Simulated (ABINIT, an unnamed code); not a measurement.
# NaMgF3 (Pm-3m): Bethe-Salpeter spectra with ABINIT, part 3 of 3

Wanted: excitons and ε₂ of NaMgF3 (Pm-3m).

ABINIT 10.8.3.22 (patched build) and the unnamed code; LDA and many-body steps on it, plane waves. Known limits of the many-body steps: not at the basis limit; coarse k mesh; bindings not settled in the k mesh.

So far. Step 9 (Dielectric constant by perturbation theory): The field response gives a mean ε∞ of 1.97, which the model screening below takes as its input. Step 11 (Empty states on the mesh, 4×4×4 mesh, 37 bands): On this mesh the gap is 5.830 eV.

## (13) Empty states on the mesh, 4×4×4 mesh, 37 bands

This step: DFT, LDA, plane waves, norm-conserving pseudopotentials.

run.abi

```
acell 3*1.0 Angstrom
rprim 
  3.950839000000 0.000000000000 0.000000000000
  0.000000000000 3.950839000000 0.000000000000
  0.000000000000 0.000000000000 3.950839000000
ntypat 3
znucl 11 12 9
natom 5
typat 1 2 3 3 3
xred 
  0.000000000000 0.000000000000 0.000000000000
  0.500000000000 0.500000000000 0.500000000000
  0.500000000000 0.500000000000 0.000000000000
  0.500000000000 0.000000000000 0.500000000000
  0.000000000000 0.500000000000 0.500000000000
pp_dirpath "pseudos"
pseudos "Na.upf, Mg.upf, F.upf"
ecut 38
ngkpt 4 4 4
nshiftk 1
shiftk 0.11 0.21 0.31
kptopt 3
chksymbreak 0
iscf -2
irdden 1
istwfk *1
nband 37
nbdbuf 4
tolwfr 1e-09
nstep 60
prtvol 0
indata_prefix "in"
outdata_prefix "out"
tmpdata_prefix "tmp"
```

Command:

```sh
$ abinit run.abi > log
```

Numbers of over 12 decimals in the logs are rounded to 6 here.

The program printed:

```text
.Version 10.8.3.22 of ABINIT. v10.8.2 released Aug 2026.

 Symmetries : space group Pm -3 m (#221); Bravais cP (primitive cubic)
[... echo of the input left out ...]
== DATASET  1 ==================================================================
-   mpi_nproc: 1, omp_nthreads: -1 (-1 if OMP is not activated)

--- !DatasetInfo
iteration_state: {dtset: 1, }
dimensions: {natom: 5, nkpt: 64, mband: 37, nsppol: 1, nspinor: 1, nspden: 1, mpw: 4678, }
cutoff_energies: {ecut:  38.0, pawecutdg:  -1.0, }
[...]
-0.06439   -0.06189   -0.05845   -0.05830    0.17253    0.42942    0.43597    0.44244
   0.50820    0.51363    0.52292    0.54537    0.54551    0.54662    0.76002    0.76454
   0.76704    0.82342    0.85224    0.85441    0.89298
 prteigrs : prtvol=0 or 1, do not print more k-points.

== END DATASET(S) ==============================================================
================================================================================

 -outvars: echo values of variables after computation  --------
            nband          37
             nkpt          64
          spgroup         221
 [... the other variables as echoed above ...]

 Calculation completed.
```

This step gave:

```
gap                                                           : 5.830 eV
k of the valence top                                          : -0.4725, -0.4475, -0.4225
k of the conduction bottom                                    : 0.0275, 0.0525, 0.0775
least direct gap                                              : 6.281 eV
k points computed                                             : 64
lowest point of the top converged band, above the valence top : 21.48 eV
```

On this mesh the gap is 5.830 eV.

## (14) Denser, shifted k mesh (4×4×4)

This step: Bethe-Salpeter equation on LDA with a scissors shift, plane waves, norm-conserving pseudopotentials.

run.abi, as its differences from that of step 13:

```diff
@@ -23,10 +23,23 @@
 chksymbreak 0
-iscf -2
+istwfk *1
+occopt 1
+irdwfk 1
+optdriver 99
+bs_calctype 1
+mbpt_sciss 4.586 eV
+bs_loband 12
+nband 22
+bs_exchange_term 1
+bs_coulomb_term 21
+bs_coupling 0
+bs_algorithm 2
+bs_freq_mesh 0 17 0.1 eV
+zcut 0.15 eV
+ecuteps 3
+ecutwfn 19
+inclvkb 2
+mdf_epsinf 1.97
 irdden 1
-istwfk *1
-nband 37
-nbdbuf 4
-tolwfr 1e-09
-nstep 60
-prtvol 0
+bs_haydock_niter 300
+bs_haydock_tol -0.02 0
 indata_prefix "in"
```

Command:

```sh
$ abinit run.abi > log
```

The program printed:

```text
.Version 10.8.3.22 of ABINIT. v10.8.2 released Aug 2026.

 Symmetries : space group Pm -3 m (#221); Bravais cP (primitive cubic)
[... echo of the input left out ...]
== DATASET  1 ==================================================================
-   mpi_nproc: 1, omp_nthreads: -1 (-1 if OMP is not activated)

--- !DatasetInfo
iteration_state: {dtset: 1, }
dimensions: {natom: 5, nkpt: 64, mband: 22, nsppol: 1, nspinor: 1, nspden: 1, mpw: 1666, }
cutoff_energies: {ecut:  19.0, pawecutdg:  -1.0, }
[...]
0.1000   1.3616   0.0001   1.2416   0.0000   1.3147   0.0001
   0.2000   1.3617   0.0003   1.2416   0.0001   1.3148   0.0002
[...]
0.8000   1.3645   0.0011   1.2424   0.0003   1.3166   0.0007
   0.9000   1.3652   0.0013   1.2426   0.0003   1.3171   0.0008

== END DATASET(S) ==============================================================
================================================================================

 -outvars: echo values of variables after computation  --------
           etotal      0.0000000000E+00
            nband          22
             nkpt          64
          spgroup         221
 [... the other variables as echoed above ...]

 Calculation completed.
```

This step gave:

```yaml
direct_gap_of_the_transition_levels: 10.87 eV
transitions_in_the_window: 1152
coulomb_term_of_one_mesh_cell: 1.315 eV
```

## (15) Negative scissors

run.abi, as its differences from that of step 14:

```diff
@@ -18,6 +18,6 @@
 ecut 38
-ngkpt 4 4 4
+ngkpt 2 2 2
 nshiftk 1
-shiftk 0.11 0.21 0.31
-kptopt 3
+shiftk 0 0 0
+kptopt 1
 chksymbreak 0
@@ -28,18 +28,15 @@
 bs_calctype 1
-mbpt_sciss 4.586 eV
-bs_loband 12
+mbpt_sciss -3.0 eV
+bs_loband 14
 nband 22
 bs_exchange_term 1
-bs_coulomb_term 21
+bs_coulomb_term 11
 bs_coupling 0
-bs_algorithm 2
-bs_freq_mesh 0 17 0.1 eV
+bs_algorithm 1
+bs_freq_mesh 0 6 0.05 eV
 zcut 0.15 eV
-ecuteps 3
+ecuteps 3.6
 ecutwfn 19
 inclvkb 2
-mdf_epsinf 1.97
-irdden 1
-bs_haydock_niter 300
-bs_haydock_tol -0.02 0
+irdscr 1
 indata_prefix "in"
```

Command:

```sh
$ abinit run.abi > log
```

The program printed:

```text
.Version 10.8.3.22 of ABINIT. v10.8.2 released Aug 2026.

 Symmetries : space group Pm -3 m (#221); Bravais cP (primitive cubic)
[... echo of the input left out ...]
== DATASET  1 ==================================================================
-   mpi_nproc: 1, omp_nthreads: -1 (-1 if OMP is not activated)

--- !DatasetInfo
iteration_state: {dtset: 1, }
dimensions: {natom: 5, nkpt: 4, mband: 22, nsppol: 1, nspinor: 1, nspden: 1, mpw: 1654, }
cutoff_energies: {ecut:  19.0, pawecutdg:  -1.0, }
electrons: {nelect:   4.00000000E+01, charge:   0.00000000E+00, occopt:   1.00000000E+00, tsmear:   1.00000000E-02, }

 Exciton: Calculation of dielectric properties by solving the Bethe-Salpeter equation
 in frequency domain and reciprocal space on a transitions basis set.
 Based on a program developed by L. Reining, V. Olevano, F. Sottile,
 S. Albrecht, and G. Onida. Incorporated in ABINIT by M. Giantomassi.

.Using double precision arithmetic ; gwpc =  8

[... cell and pseudopotentials left out ...]
--------------------------------------------------------------------------------

 ==== K-mesh for the wavefunctions ====
 Number of points in the irreducible wedge :     4
[... list of points left out ...]
 Together with 48 symmetry operations and time-reversal symmetry
 yields     8 points in the full Brillouin Zone.

 ==== Q-mesh for the screening function ====
 Number of points in the irreducible wedge :     4
[... list of points left out ...]
 Together with 48 symmetry operations and time-reversal symmetry
 yields     8 points in the full Brillouin Zone.

 vcoul_init : cutoff-mode = AUXILIARY_FUNCTION
 q-points for optical limit:   1
     1)      0.000010    0.000020    0.000030
 setmesh: FFT mesh size selected  =    24x   24x   24
[...]
average of density, n =  0.095845
 r_s =    1.3555
 omega_plasma =   29.8635 [eV]

. Writing resonant excitonic Hamiltonian on file out_BSR; file size=   0.00 [Gb].
 Direct diagonalization of the resonant excitonic Hamiltonian, Matrix size= 112
. Using LAPACK sequential version.
 Excitonic eigenvalues in eV up to n=   32
   0.59898   0.59995   0.60616   0.77744   0.78266   0.78625   2.89894   3.61300
   3.61577   3.61731   3.65486   3.65655   3.65854   3.84974   3.86545   3.87587
   3.89160   3.90049   3.92019   3.92386   4.26955   4.27092   4.30981   4.31903
   4.33467   4.34657   4.35102   4.35732   4.55780   4.56022   4.56235   4.57699

 First excitonic eigenvalue=    0.60 [eV]
 Last  excitonic eigenvalue=   10.19 [eV]

 GW  direct gap       3.11  0.00 [eV]
 EXC direct gap       0.60  0.00 [eV]
 EXC binding energy   2.51  0.00 [eV]

 Excitonic eigenvalues up to the GW energy gap [eV]
  1 (  0.60  0.00)
  2 (  0.60  0.00)
  3 (  0.61  0.00)
  4 (  0.78  0.00)
  5 (  0.78  0.00)
  6 (  0.79  0.00)
  7 (  2.90  0.00)

 Macroscopic dielectric function:
 omega [eV] <KS_RPA_nlf>  <GW_RPA_nlf>  <BSE>
   0.0000   1.4101   0.0000   1.6655   0.0000   3.8004   0.0000
   0.0500   1.4101   0.0001   1.6656   0.0006   3.8122   0.0931
   0.1000   1.4102   0.0002   1.6659   0.0012   3.8480   0.1927
[...]
0.4000   1.4112   0.0008   1.6718   0.0048   4.5841   1.6759
   0.4500   1.4115   0.0009   1.6735   0.0055   4.6569   2.3784

 Writing KS-RPA macroscopic dielectric function without local fields to file: out_RPA_NLF_MDF
 Writing GW-RPA macroscopic dielectric function without local fields to file: out_GW_NLF_MDF
 Writing EXC Macroscopic dielectric function to file: out_EXC_MDF

== END DATASET(S) ==============================================================
================================================================================

 -outvars: echo values of variables after computation  --------
           etotal      0.0000000000E+00
            nband          22
             nkpt           4
          spgroup         221
 [... the other variables as echoed above ...]

 Calculation completed.
```

The run ended normally, though the input holds a fault or crude settings.

The fault put into this input: negative scissors.

## (16) The runs together

```
                                   run   mesh  transitions  broadening (eV)  direct gap (eV)  lowest state (eV)  binding (eV)  mesh cell's term (eV)  tallest peak (eV)  height
                              excitons  2×2×2          144             0.15           10.692              8.177         2.515                  2.682               8.20    4.93
            triplet (no exchange term)  2×2×2          144             0.15           10.692              8.134         2.559                  2.682                  -       -
                   beyond Tamm-Dancoff  2×2×2          144             0.15           10.692              8.180         2.512                  2.682               8.20    4.90
RPA with local fields (no direct term)  2×2×2          144             0.15           10.692                  -             -                      -              14.20    3.70
                       model screening  2×2×2          144             0.15           10.692                  -             -                  2.631               8.20    4.48
        denser, shifted k mesh (4×4×4)  4×4×4         1152             0.15           10.867                  -             -                  1.315               9.20    4.33
        denser, shifted k mesh (4×4×4)  4×4×4         1152             0.15           10.867                  -             -                  1.315               9.20    4.33
```

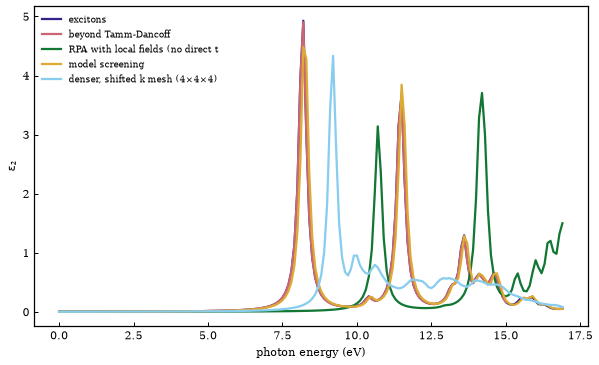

The spectra of the runs.

## (17) Outcome

```
excitons                               : lowest state 8.177 eV (not settled in the k mesh)
triplet (no exchange term)             : lowest state 8.134 eV (not settled in the k mesh)
beyond Tamm-Dancoff                    : lowest state 8.180 eV (not settled in the k mesh)
RPA with local fields (no direct term) : tallest peak 14.2 eV
model screening                        : tallest peak 8.2 eV
denser, shifted k mesh (4×4×4)         : tallest peak 9.2 eV
denser, shifted k mesh (4×4×4)         : tallest peak 9.2 eV
```

**Reading.** On the 2×2×2 mesh the lowest exciton lies at 8.177 eV, 2.515 eV below the direct gap; one cell of the mesh carries a screened Coulomb term of 2.68 eV, so this binding is not shown settled. Triplet (no exchange term), against «excitons (2×2×2)»: the lowest state moves by −0.044 eV (keys changed: bs_exchange_term and bs_freq_mesh). Triplets are dark. Beyond Tamm-Dancoff, against «excitons (2×2×2)»: the lowest state stays within 0.01 eV (keys changed: bs_coupling and bs_freq_mesh). RPA with local fields (no direct term), against «excitons (2×2×2)»: the tallest peak goes from 8.20 eV to 14.20 eV (keys changed: bs_coulomb_term, bs_algorithm, bs_haydock_niter and bs_haydock_tol). Model screening, against «excitons (2×2×2)»: the tallest peak stays (keys changed: bs_coulomb_term, bs_algorithm, irdscr, mdf_epsinf, irdden, bs_haydock_niter and bs_haydock_tol). Denser, shifted k mesh (4×4×4), against «model screening (2×2×2)»: the tallest peak goes from 8.20 eV to 9.20 eV (keys changed: ngkpt, shiftk, kptopt and ecuteps). Denser, shifted k mesh (4×4×4), against «denser, shifted k mesh (4×4×4)»: the tallest peak stays. For «beyond Tamm-Dancoff» the program prints the energy to 0.01 eV alone, so further digits and smaller shifts mean nothing. A rigid shift treats all transitions alike. In the G0W0 table the openings from the upper filled bands to the empty bands at the same k run from +4.63 to +5.65 eV (median +5.20), where the shift is +4.59 eV, so peaks stand off by such differences. Lines within a few meV of each other can be one level split by numerical noise, or distinct levels. Screening is static and electronic alone, and only transitions inside the band window count. The 2×2×2 mesh is coarse for this cell, which bears on the long-range parts of exchange and screening.

[Paths, hosts, dates, memory and timing lines, banners, echoed tables and standing remarks are left out of the program output.]

[Logs are printed without paths, hosts, clocks, repeated set-up lines and the standing remarks that a program may print on its own settings, such as how far it seeks lower states.]

[Runs of the session that timed out or met a known fault of the program may be left out.]

[Hosts, paths, dates, database ids (printed as entryN), source tags and the programs' standing remarks are cut or masked in the printed files.]

[G0W0 gaps are taken among the corrected bands and points alone; a level outside them can change the order at an edge.]

[Where the unnamed code stands beside ABINIT at settings called matched, ABINIT's density can come from a denser mesh and the files from another edition; pairs whose starting gaps differed by over 0.03 eV were left out, so agreement reads better than it is.]
